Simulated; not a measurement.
**Band extrema and thermoelectric coefficients of Ta2O5**

How do electrons and holes move in Ta2O5? Find the band edges, their curvature and the transport coefficients against doping.

Program: an electronic-structure code. Level of theory: DFT PBEsol, scalar-relativistic, plane waves, PAW; PAW set soft_1. Results are calculated unless marked as measured.

## 1. Starting point

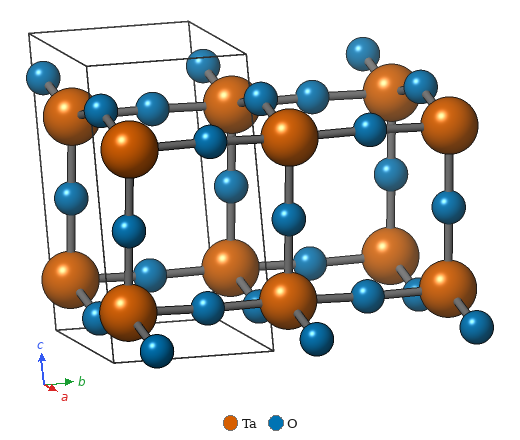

Start, viewed slightly off an axis; tantalum orange, oxygen blue. 2×2×1 cells are drawn. Some periodic images of atoms are drawn too.

## 2. A first look on a coarse mesh

A coarse mesh with broad smearing shows cheaply whether there is a gap and how far the cell is from rest. The later settings follow from it.

input.yaml reads:

```yaml
crystal:
  lattice:
    - [3.8414080139, 0.0, 0.0]
    - [0.0, 3.86271575, 0.0]
    - [-1.8189421445, 0.0, 6.5289594201]
  atoms:
    - { symbol: Ta, position: [0.64953073, 0.0, 0.79131453] }
    - { symbol: Ta, position: [0.35046927, 0.0, 0.20868547] }
    - { symbol: O, position: [0.6621243, 0.5, 0.79832929] }
    - { symbol: O, position: [0.3378757, 0.5, 0.20167071] }
    - { symbol: O, position: [0.18976057, 0.0, 0.87062125] }
    - { symbol: O, position: [0.81023943, 0.0, 0.12937875] }
    - { symbol: O, position: [0.5, 0.0, 0.5] }
kpoints:
  mp_grid: { grid: [6, 6, 4] }
hamiltonian:
  xc: pbesol
  pseudopotentials: { kind: paw, paw: { folder: soft_1 }, xc_functional: pbe }
scf:
  occupations: { method: gaussian, width: 0.1 }
output:
  forces: true
  stress: true
  eigenvalues: true
basis:
  ecutwfc: 600.0
```

Launch:

```console
dft run input.yaml --threads 8 --pin off --max-ram 16384MiB --backend cpu --events-out ev --progress --plain --runs-dir out
```

Numbers of over 12 decimals in the logs are rounded to 6 here.

The program printed:

```text
Engine: dft, aarch64-unknown-linux-gnu
Pseudopotentials: kind: paw
Pseudopotential: Ta, paw, valence charge 13, recommended cutoff 420 eV (normal), soft_1/Ta.paw
Pseudopotential: O, paw, valence charge 6, recommended cutoff 420 eV (normal), soft_1/O.paw
Functional definition: PBEsol
  exchange = pbesol_x
  correlation = pbesol_c
Crystal: 7 atoms, lattice volume = 96.878 Å³
Basis set: ecut = 600 eV, 3243 PW (Γ), exchange–correlation on 64×64×120 points (8 copies of the dense FFT grid, shifted against one another)
Bands: 35, of which v1, the nominal top of the filled ones, is band 28 counted from 1 (27 counted from 0)
Symmetry: 4 space group operations
Space group: P2/m (ITA 10), of the structure as read, at distance tolerance 4.6e-5 Å
k-points: 56 of 144
Non-local potential: Ta, projectors of the file, l = 0: 3, l = 1: 2, l = 2: 2, l = 3: 1
Non-local potential: O, projectors of the file, l = 0: 2, l = 1: 2, l = 2: 1
PAW form: soft (Blöchl's): semilocal exchange-correlation on the pseudo side does not see the compensation charge
PAW frozen core: Ta, regenerated for the run's functional, and the local potential with it (the file was generated under x = pbe(κ = 0.804, μ = 0.219515), c = pbe(β = 0.066725))
PAW frozen core: O, regenerated for the run's functional, and the local potential with it (the file was generated under x = pbe(κ = 0.804, μ = 0.219515), c = pbe(β = 0.066725))
PAW one-centre angular grid: Ta, 590 points (default); XC on 64 Gauss nodes
PAW one-centre angular grid: O, 110 points (default); XC on 64 Gauss nodes
Initial density: superposition of atomic densities (chi_scale 0.1, normalization cell, long waves kept (reshape's long-wave potential 0.02 eV rms))
Initial wavefunctions: pseudopotential atomic-orbital guess
Functional: x = pbesol(κ = 0.804, μ = 0.123457), c = pbesol(β = 0.046)
SCF iter   1: F=—  HF=-22427.158114 eV  |F-HF|=—  |Δ(HF+E_count)|=         —  Δρ=6.35e-2  dr2=3.50e0  ethr=3.10e-3  ⟨swp⟩=5.4  Hψ=7883  notcnv=0
preconditioner: auto → Resta (q_TF=auto, 2.490 Å⁻¹)  ε∞=5.1  [insulator: Δε(μ)=2.634 eV  Ē_g=11.726 eV  σ=0.100 eV  W_gap=1.00  n_scr=26 (ndim 8)  ℏωp=23.9 eV  f_vac=0.086  D(μ)=0.00/eV (n_scr^D=0)  ε∞_Penn≈5.1]
SCF iter   2: F=—  HF=-22426.610963 eV  |F-HF|=—  |Δ(HF+E_count)|=   5.47e-1  Δρ=3.40e-2  dr2=7.51e-1  ethr=3.10e-3  ⟨swp⟩=2.0  Hψ=3583  notcnv=0  defer=77
SCF iter   3: F=—  HF=-22426.511363 eV  |F-HF|=—  |Δ(HF+E_count)|=   9.96e-2  Δρ=1.52e-2  dr2=2.65e-1  ethr=1.34e-3  ⟨swp⟩=2.1  Hψ=2990  notcnv=0  defer=21
automatic band count: iteration 3 solves 34 bands in place of 35: the levels show a gap, and the empty bands left out lie too high to hold charge; the band table lists the bands solved (type scf.n_extra_bands for more)
SCF iter   4: F=—  HF=-22426.475555 eV  |F-HF|=—  |Δ(HF+E_count)|=   3.58e-2  Δρ=4.02e-3  dr2=1.98e-2  ethr=4.73e-4  ⟨swp⟩=2.0  Hψ=3238  notcnv=0  defer=28
SCF iter   5: F=—  HF=-22426.483784 eV  |F-HF|=—  |Δ(HF+E_count)|=   8.23e-3  Δρ=3.34e-3  dr2=1.04e-2  ethr=3.53e-5  ⟨swp⟩=2.0  Hψ=3234  notcnv=0  defer=28
SCF iter   6: F=—  HF=-22426.486106 eV  |F-HF|=—  |Δ(HF+E_count)|=   2.32e-3  Δρ=6.77e-4  dr2=6.92e-4  ethr=1.85e-5  ⟨swp⟩=2.0  Hψ=2879  notcnv=0  defer=5
automatic band count: iteration 6 solves 33 bands in place of 34: the levels show a gap, and the empty bands left out lie too high to hold charge; the band table lists the bands solved (type scf.n_extra_bands for more)
SCF iter   7: F=—  HF=-22426.487951 eV  |F-HF|=—  |Δ(HF+E_count)|=   1.84e-3  Δρ=2.05e-4  dr2=4.40e-5  ethr=1.24e-6  ⟨swp⟩=2.0  Hψ=2858  notcnv=0  defer=5
SCF iter   8: F=—  HF=-22426.488218 eV  |F-HF|=—  |Δ(HF+E_count)|=   2.68e-4  Δρ=2.27e-4  dr2=4.22e-5  ethr=7.85e-8  ⟨swp⟩=2.6  Hψ=2969  notcnv=0  defer=5
SCF iter   9: F=—  HF=-22426.488225 eV  |F-HF|=—  |Δ(HF+E_count)|=   6.70e-6  Δρ=4.02e-5  dr2=1.55e-6  ethr=7.54e-8  ⟨swp⟩=2.0  Hψ=2867  notcnv=0  defer=5
SCF iter  10: F=-22426.488233 eV  HF=-22426.488233 eV  |F-HF|=2.25e-7  |Δ(HF+E_count)|=   7.81e-6  Δρ=7.45e-6  dr2=7.01e-8  ethr=1.79e-10  ⟨swp⟩=5.9  Hψ=8848  notcnv=0
SCF 1 converged in 10 iterations: F = -22426.488233 eV  dr2 = 7.01e-8
  greatest PAW one-centre occupation: 0.999 electrons in one spin orbital (limit 2), on the Ta atom at site 1 (counted from 0), in its partial waves of l = 0
SCF converged after 10 iterations
Free energy (F): -22426.488233 eV
Harris-Foulkes:  -22426.488233 eV  (|F-HF|=2.25e-7)
Internal energy: -22426.488233 eV  (E = F + TS)
E sigma→0 (E₀):  -22426.488233 eV
Fermi energy:    7.995391 eV
--- Per-component energies (eV) ---
  E_band       = -556.896010
  E_kinetic    = 1611.716200
  E_local      = -4408.009638  (includes V_loc(G=0)·N_el)
  E_nonlocal   = 250.797889
  E_hartree    = 1664.540122
  E_xc         = -985.173027
  E_vxc        = -912.587751  (∫ρ·V_xc dr)
  E_paw        = -17148.933210  (= ΣΔE_a)
  E_vpaw       = -427.888729  (= ΣTr[D̂ρ^β])
  E_aug_tail   = 0.001036  (compensation charges beyond the density's cutoff)
  E_ewald      = -3412.031471
  E_core_change = 0.603865  (= ΣΔE_core)
  E_smearing   = -0.000000  (= −TS)
  E_closure    = -0.000000  (closes the sum)
  Σ components = -22426.488233   (vs F -22426.488233, Δ=0.00e0)
--- Forces (eV/Å), atoms counted from 1 ---
  atom   1  Ta    -0.03056755     0.00000000     0.11962258
  atom   2  Ta     0.03056755    -0.00000000    -0.11962258
  atom   3  O     -0.00965183    -0.00000000    -0.01048455
  atom   4  O      0.00965183     0.00000000     0.01048455
  atom   5  O      0.00008380     0.00000000     0.00182708
  atom   6  O     -0.00008380    -0.00000000    -0.00182708
  atom   7  O     -0.00000000     0.00000000     0.00000000
  max |Σ_I F_I| component: 1.73e-18 eV/Å
--- Stress (GPa, compression-positive) ---
       -1.369682       0.000000      -0.046421
        0.000000      -1.088178      -0.000000
       -0.046421      -0.000000      -1.560206
  P = ⅓ Tr σ = -1.3394 GPa (-13.394 kbar)
--- Band table (eV; the first three rows and the last of 56) ---
  k-point 0: bands = [... 24 lower, 5.9587, 6.0614, 6.2636, 6.2773, 9.1288, 9.5250, 9.6789, 11.2098, ... 1 higher]
  k-point 1: bands = [... 24 lower, 5.9581, 5.9599, 6.1839, 6.2160, 9.1079, 9.5476, 9.6611, 11.1344, ... 1 higher]
  k-point 2: bands = [... 24 lower, 5.9636, 6.0040, 6.0964, 6.0991, 9.0888, 9.5693, 9.6462, 11.0532, ... 1 higher]
  k-point 55: bands = [... 24 lower, 4.8996, 6.1893, 6.7768, 6.9020, 10.0593, 11.9218, 12.4601, 13.0774, ... 1 higher]
```

Run time: 2.8 s. Hardware: 8 threads of Arm Neoverse V1, shared host; peak memory 0.7 GiB.

Numbers from this step:

| Item | Value |
| --- | --- |
| free energy | -22426.4882 eV |
| pressure | -1.339 GPa |
| energy per atom | -3203.7840 eV |
| volume per atom | 13.84 Å³/atom |
| VBM k | -0.5, -0.5, -0.5 |
| CBM k | 0, 0, -0.5 |
| gap on the ground-state mesh | 2.187 eV |
| direct gap on the ground-state mesh | 2.851 eV |

Force by atom:

```tsv
atom	x (eV/Å)	y (eV/Å)	z (eV/Å)	size
Ta1	-0.031	0.000	0.120	0.123
Ta2	0.031	0.000	-0.120	0.123
O3	-0.010	0.000	-0.010	0.014
O4	0.010	0.000	0.010	0.014
O5	0.000	0.000	0.002	0.002
O6	0.000	0.000	-0.002	0.002
O7	0.000	0.000	0.000	0.000
```

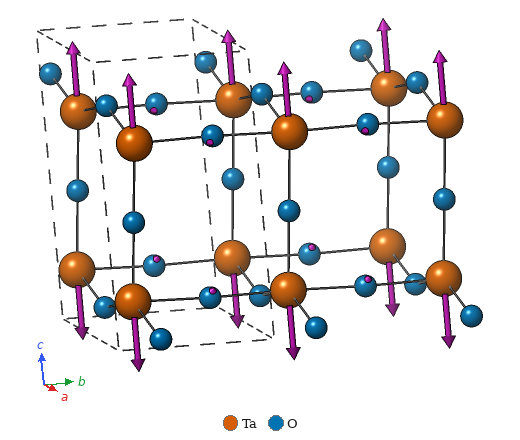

Force as arrows, the longest 0.123 eV/Å. 2×2×1 cells are drawn. Some periodic images of atoms are drawn too.

The cell starts stretched (-1.3 GPa), and the mesh shows a gap of 2.19 eV.

## 3. Relaxing the structure

Gaps and masses hang on the geometry, which is therefore relaxed at this level first.

Changes to input.yaml since step 2:

```diff
@@ -19,3 +19,3 @@
 scf:
-  occupations: { method: gaussian, width: 0.1 }
+  occupations: { method: gaussian, width: 0.02 }
 output:
@@ -24,3 +24,12 @@
   eigenvalues: true
+  write_density: true
+  write_potential: true
+  elf: true
+  volumetric_format: npy
 basis:
   ecutwfc: 600.0
+relax:
+  adjacent_minimum: "off"
+  f_tol: 0.005
+  max_steps: 80
+  cell: { stress_tol: 0.05 }
```

The program printed:

```text
[...]
Crystal: 7 atoms, lattice volume = 96.878 Å³
Basis set: ecut = 600 eV, 3243 PW (Γ), exchange–correlation on 64×64×120 points (8 copies of the dense FFT grid, shifted against one another)
Bands: 35, of which v1, the nominal top of the filled ones, is band 28 counted from 1 (27 counted from 0)
Symmetry: 4 space group operations
[...]
k-points: 56 of 144
[...]
SCF iter   1: F=—  HF=-22427.158263 eV  |F-HF|=—  |Δ(HF+E_count)|=         —  Δρ=6.35e-2  dr2=3.50e0  ethr=3.10e-3  ⟨swp⟩=5.8  Hψ=7765  notcnv=0
[...]
SCF iter  10: F=-22426.488233 eV  HF=-22426.488233 eV  |F-HF|=1.26e-7  |Δ(HF+E_count)|=   5.06e-6  Δρ=5.78e-6  dr2=4.84e-8  ethr=1.79e-10  ⟨swp⟩=14.3  Hψ=15155  notcnv=0
SCF 1 converged in 10 iterations: F = -22426.488233 eV  dr2 = 4.84e-8
[...]
relax step   1: F+E_penalty+E_count = -22426.48823304 eV  Δ(F+E_penalty+E_count) = +0.000e0 eV  max|allowed force component| = 1.196e-1 eV/Å  Δτ_max = 0.0000 Å  P = -1.339 GPa  Ω = 96.878 Å³  (10 SCF iters, dr2 threshold 1.00e-7 eV, accepted)
Crystal: 7 atoms, lattice volume = 96.210 Å³
Basis set: ecut = 600 eV, 3225 PW (Γ), exchange–correlation on 64×64×120 points (8 copies of the dense FFT grid, shifted against one another)
[...]
iter 1 solved again at ethr=3.56e-6 eV; its pass at ethr=3.10e-3 eV (dr2=2.00e-3 eV) is discarded
[...]
SCF iter   6: F=-22426.491760 eV  HF=-22426.491759 eV  |F-HF|=8.60e-7  |Δ(HF+E_count)|=   3.54e-7  Δρ=1.67e-5  dr2=3.63e-7  ethr=1.25e-9  ⟨swp⟩=7.9  Hψ=14347  notcnv=0
SCF 2 converged in 6 iterations: F = -22426.491760 eV  dr2 = 3.63e-7
relax step   2: F+E_penalty+E_count = -22426.49176010 eV  Δ(F+E_penalty+E_count) = -3.527e-3 eV  max|allowed force component| = 2.158e-2 eV/Å  Δτ_max = 0.0069 Å  P = +0.205 GPa  Ω = 96.210 Å³  energy of the carried Pulay correction = +5.500e-5 eV  (6 SCF iters, dr2 threshold 7.00e-7 eV, accepted)
Crystal: 7 atoms, lattice volume = 96.260 Å³
Basis set: ecut = 600 eV, 3227 PW (Γ), exchange–correlation on 64×64×120 points (8 copies of the dense FFT grid, shifted against one another)
[...]
SCF iter   4: F=-22426.491986 eV  HF=-22426.491986 eV  |F-HF|=9.71e-8  |Δ(HF+E_count)|=   4.45e-7  Δρ=1.44e-5  dr2=1.89e-7  ethr=6.87e-10  ⟨swp⟩=8.0  Hψ=14337  notcnv=0
SCF 3 converged in 4 iterations: F = -22426.491986 eV  dr2 = 1.89e-7
relax step   3: F+E_penalty+E_count = -22426.49198643 eV  Δ(F+E_penalty+E_count) = -2.263e-4 eV  max|allowed force component| = 2.235e-2 eV/Å  Δτ_max = 0.0021 Å  P = +0.091 GPa  Ω = 96.260 Å³  energy of the carried Pulay correction = +5.089e-5 eV  (4 SCF iters, dr2 threshold 3.85e-7 eV, accepted)
[...]
relax step   4: F+E_penalty+E_count = -22426.49246493 eV  Δ(F+E_penalty+E_count) = -4.785e-4 eV  max|allowed force component| = 3.682e-2 eV/Å  Δτ_max = 0.0288 Å  P = +0.043 GPa  Ω = 96.293 Å³  energy of the carried Pulay correction = +4.821e-5 eV  (6 SCF iters, dr2 threshold 9.05e-8 eV, accepted)
[...]
relax step   5: F+E_penalty+E_count = -22426.49256553 eV  Δ(F+E_penalty+E_count) = -1.006e-4 eV  max|allowed force component| = 1.981e-2 eV/Å  Δτ_max = 0.0107 Å  P = -0.039 GPa  Ω = 96.332 Å³  energy of the carried Pulay correction = +4.492e-5 eV  (6 SCF iters, dr2 threshold 8.47e-8 eV, accepted)
[...]
relax step   6: F+E_penalty+E_count = -22426.49259231 eV  Δ(F+E_penalty+E_count) = -2.678e-5 eV  max|allowed force component| = 3.082e-4 eV/Å  Δτ_max = 0.0034 Å  P = +0.000 GPa  Ω = 96.314 Å³  energy of the carried Pulay correction = +4.643e-5 eV  (5 SCF iters, dr2 threshold 2.45e-8 eV, accepted)
[...]
SCF iter   7: F=-22426.492548 eV  HF=-22426.492548 eV  |F-HF|=2.91e-11  |Δ(HF+E_count)|=  1.82e-11  Δρ=7.70e-8  dr2=3.13e-12  ethr=1.00e-12  ⟨swp⟩=6.6  Hψ=9013  notcnv=0
SCF 7 converged in 7 iterations: F = -22426.492548 eV  dr2 = 3.13e-12
relax step   7: F+E_penalty+E_count = -22426.49254841 eV  Δ(F+E_penalty+E_count) = +4.390e-5 eV  max|allowed force component| = 3.196e-4 eV/Å  Δτ_max = 0.0000 Å  P = -0.000 GPa  Ω = 96.314 Å³  stress off target by 4.42e-3 GPa  SCF on the basis re-selected at this cell (its energy is not comparable with the rows above)  (7 SCF iters)
basis re-selected at this cell: Δ(F+E_penalty+E_count) = +4.390e-5 eV, ΔP = -0.000 GPa vs the last step (what re-selecting the basis moved, of the pressure what is left beyond the Pulay correction that the steps carried, after the strain that the cell walked since its last selection, with what the two solves' SCF thresholds leave and, on support functions, any second-order correction that the steps lacked; it is no m [...]
SCF converged after 7 iterations
Free energy (F): -22426.492548 eV
[...]
Internal energy: -22426.492548 eV  (E = F + TS)
E sigma→0 (E₀):  -22426.492548 eV
Fermi energy:    8.042723 eV
[...]
--- Forces (eV/Å), atoms counted from 1 ---
  atom   1  Ta    -0.00003625     0.00000000    -0.00020938
  atom   2  Ta     0.00003625    -0.00000000     0.00020938
  atom   3  O     -0.00031965     0.00000000     0.00019543
  atom   4  O      0.00031965    -0.00000000    -0.00019543
  atom   5  O     -0.00008027     0.00000000    -0.00005354
  atom   6  O      0.00008027    -0.00000000     0.00005354
  atom   7  O      0.00000000     0.00000000     0.00000000
  max |Σ_I F_I| component: 2.03e-20 eV/Å
--- Stress (GPa, compression-positive) ---
       -0.002612       0.000000      -0.002316
        0.000000       0.003285      -0.000000
       -0.002316      -0.000000      -0.001461
  P = ⅓ Tr σ = -0.0003 GPa (-0.003 kbar)
--- Band table (eV; the first three rows and the last of 56) ---
  k-point 0: bands = [... 24 lower, 6.0394, 6.1459, 6.3528, 6.3647, 9.1659, 9.5945, 9.7806, 11.2485, ... 3 higher]
  k-point 1: bands = [... 24 lower, 6.0377, 6.0409, 6.2856, 6.2935, 9.1465, 9.6172, 9.7496, 11.1840, ... 3 higher]
  k-point 2: bands = [... 24 lower, 6.0447, 6.0724, 6.1768, 6.2012, 9.1287, 9.6382, 9.7243, 11.1138, ... 3 higher]
  k-point 55: bands = [... 24 lower, 4.9835, 6.3145, 6.8452, 6.9567, 10.2076, 12.0135, 12.5828, 13.1885, ... 3 higher]
--- Relaxed structure (6 steps of the walk, 6 accepted, 1 SCFs on fresh bases) ---
  F+E_penalty+E_count = -22426.49254841 eV   max|allowed force component| = 3.196e-4 eV/Å   (the final SCF, on the basis selected at the relaxed cell)
  cell:  # Å, volume = 96.3142 Å³
    - [3.839323, -6.448037286537341e-18, -0.029039]
    - [-6.48380361918603e-18, 3.858700, -3.595915312731888e-18]
    - [-1.867311, -3.024794536161141e-18, 6.515337]
  atoms:
    - { symbol: Ta, position: [0.646217, 3.5481009391094386e-19, 0.792260] }
    - { symbol: Ta, position: [0.353783, -3.548100939109443e-19, 0.207740] }
    - { symbol: O, position: [0.650103, 0.500000, 0.799328] }
    - { symbol: O, position: [0.349897, 0.500000, 0.200672] }
    - { symbol: O, position: [0.185248, -1.476538997250158e-19, 0.870228] }
    - { symbol: O, position: [0.814752, 1.4765389972501503e-19, 0.129772] }
    - { symbol: O, position: [0.5, 0, 0.5] }
```

It took 19 s on 8 threads; peak memory 0.74 GiB; 2.4 min of CPU time.

Step by step:

```tsv
step	energy less that of the first step (eV)	largest force component (eV/Å)	pressure (GPa)	volume (Å³)
1	0.0000	0.1196	-1.34	96.88
2	-0.0035	0.0216	0.21	96.21
3	-0.0038	0.0223	0.09	96.26
4	-0.0042	0.0368	0.04	96.29
5	-0.0043	0.0198	-0.04	96.33
6	-0.0044	0.0003	0.00	96.31
7*	-0.0043	0.0003	0.00	96.31
```

Relaxation steps marked * repeat the geometry before them on a plane-wave basis chosen anew for their cell, so energy and pressure can jump there.

The run keeps the 4 symmetry operations that it works with, so distortions that break them were not tested.

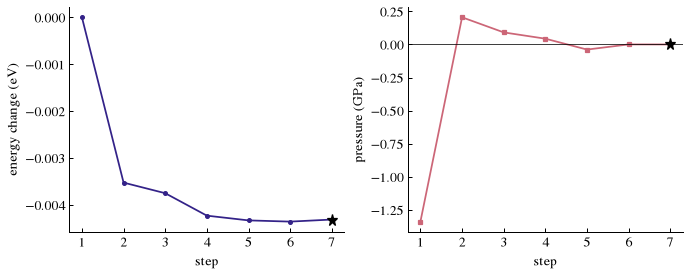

Energy and pressure along the relaxation. Stars mark steps on a basis chosen anew.

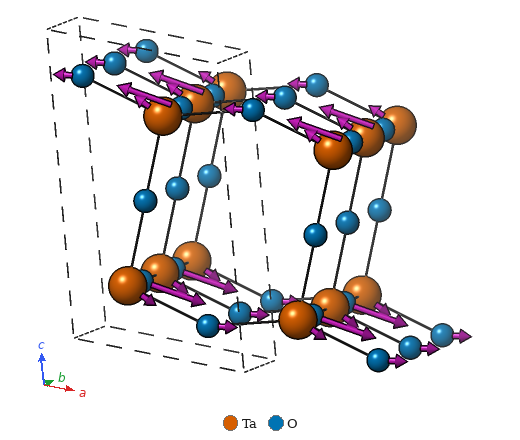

Displacements in the relaxation, exaggerated, measured against the changing cell; the longest in the cell stands for 0.05 Å. 2×2×1 cells are drawn. Some periodic images of atoms are drawn too.

```tsv
cell as run	before	after	change
a (Å)	3.841	3.839	-0.1 %
b (Å)	3.863	3.859	-0.1 %
c (Å)	6.778	6.778	+0.0 %
β (°)	105.57	106.43	+0.8 %
volume (Å³/atom)	13.84	13.76	-0.6 %
```

The atoms that moved most (Å, as changes of fractional coordinates times the final cell):

```tsv
atom	dx	dy	dz	length
O3	-0.048	0.000	0.007	0.049
O4	0.048	0.000	-0.007	0.049
O6	0.017	0.000	0.002	0.017
O5	-0.017	0.000	-0.002	0.017
Ta2	0.014	0.000	-0.006	0.016
Ta1	-0.014	0.000	0.006	0.016
```

Final coordinates:

```cif
data_structure
_symmetry_space_group_name_H-M 'P 1'
_symmetry_Int_Tables_number 1
_cell_length_a 3.8394
_cell_length_b 3.8587
_cell_length_c 6.7776
_cell_angle_alpha 90.000
_cell_angle_beta 106.426
_cell_angle_gamma 90.000
_cell_volume 96.31
loop_
_atom_site_label
_atom_site_type_symbol
_atom_site_fract_x
_atom_site_fract_y
_atom_site_fract_z
_atom_site_occupancy
Ta1 Ta 0.64622 0.00000 0.79226 1
Ta2 Ta 0.35378 0.00000 0.20774 1
O3 O 0.65010 0.50000 0.79933 1
O4 O 0.34990 0.50000 0.20067 1
O5 O 0.18525 0.00000 0.87023 1
O6 O 0.81475 0.00000 0.12977 1
O7 O 0.50000 0.00000 0.50000 1
```

This step gave:

```
free energy                         : -22426.4925 eV
pressure                            : -2.63e-4 GPa
energy per atom                     : -3203.7846 eV
volume per atom                     : 13.76 Å³/atom
gap on the ground-state mesh        : 2.172 eV
direct gap on the ground-state mesh : 2.801 eV
```

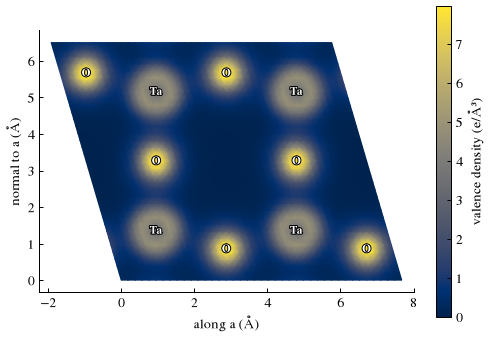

Valence density in the ac plane at fractional y = 0.000, with atoms of Ta and O within 0.2 Å of it. It is the smooth field of the valence electrons, not physical close to the nuclei.

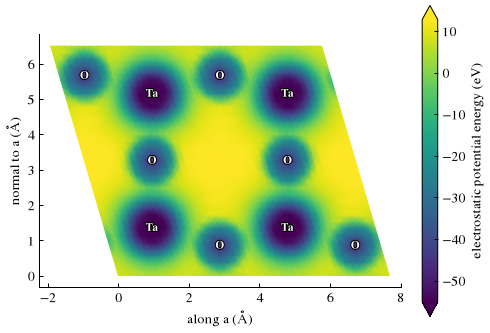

Electrostatic potential energy in the ac plane at fractional y = 0.000, with atoms of Ta and O within 0.2 Å of it. With pseudopotentials it is smooth inside the atoms' cores, unlike the true potential.

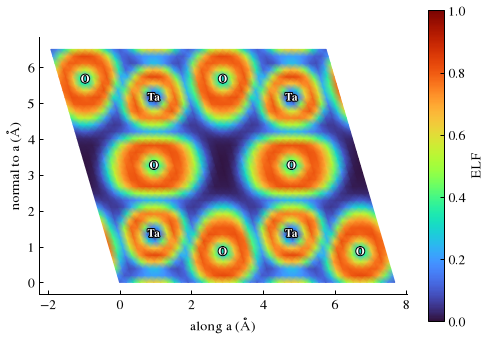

ELF in the ac plane at fractional y = 0.000, with atoms of Ta and O within 0.2 Å of it. It is the smooth field of the valence electrons, not physical close to the nuclei.

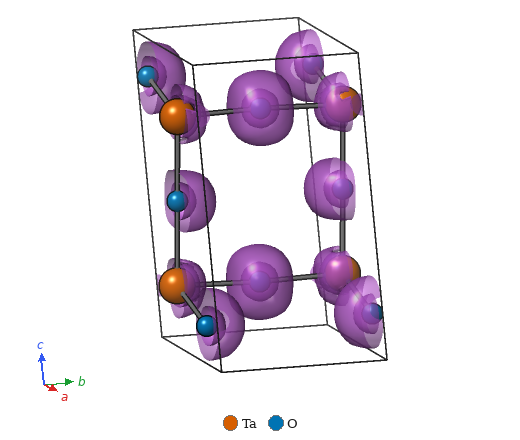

Surface of ELF = 0.75.

The relaxation ends with a largest force component of 3.2e-4 eV/Å and a pressure of 0.00 GPa.

[end of part 1 of 3]

[Launcher and loader lines and one remark on files are left out of these logs.]

[Logs are printed without paths, hosts, clocks, repeated set-up lines and the standing remarks that a program may print on its own settings, such as how far it seeks lower states.]

[Hosts, paths, dates, database ids (printed as entryN), source tags and the programs' standing remarks are cut or masked in the printed files.]
